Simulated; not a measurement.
# Electron bands of Cs₃Pb₂Br₇, by element

A slab with the composition Cs₃Pb₂Br₇, 12.1 Å thick, a = 5.870 Å in the plane. Calculated with the PBE functional and spin–orbit coupling (a plane-wave cutoff of 420 eV and 6 × 6 × 1 k-points). The size of the dots shows how much of each state lies on each element, as shares of the weight projected on atoms.

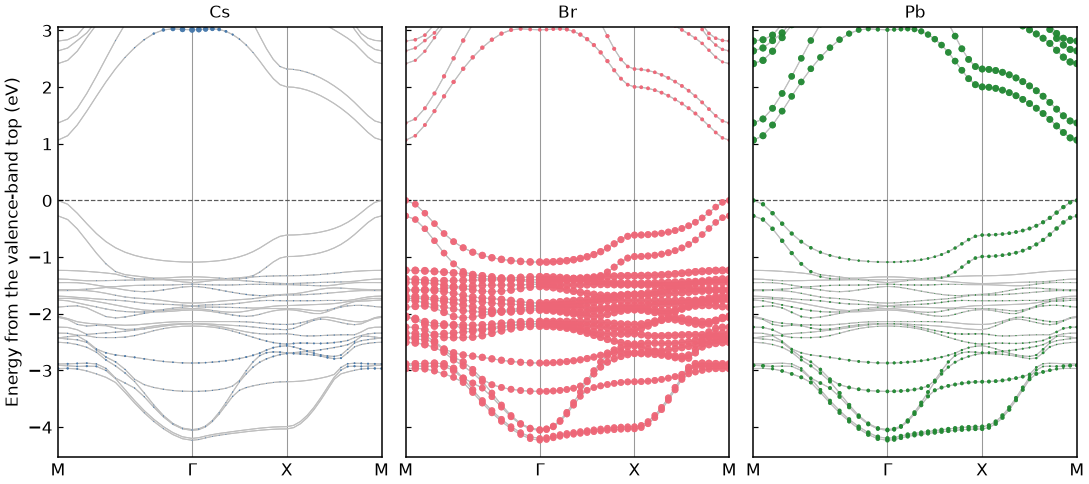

At the valence-band top, at M, 72 % of the weight lies on Br and 28 % on Pb. At the conduction-band bottom, at M, 81 % of the weight lies on Pb and 19 % on Br. Both band edges lie at M on this path. The gap is 1.06 eV and direct on this path, to within 0.01 eV. Gaps from PBE tend to fall short of measured ones, often by a third or more.

Run time: 12 min on 4 threads of Intel Xeon Platinum 8488C (Sapphire Rapids), shared host (SCF, fields at the nuclei and bands, PBE, spin-orbit, Cs3Pb2Br7, 12 atoms, k-mesh 6×6×1, cutoff 420 eV).
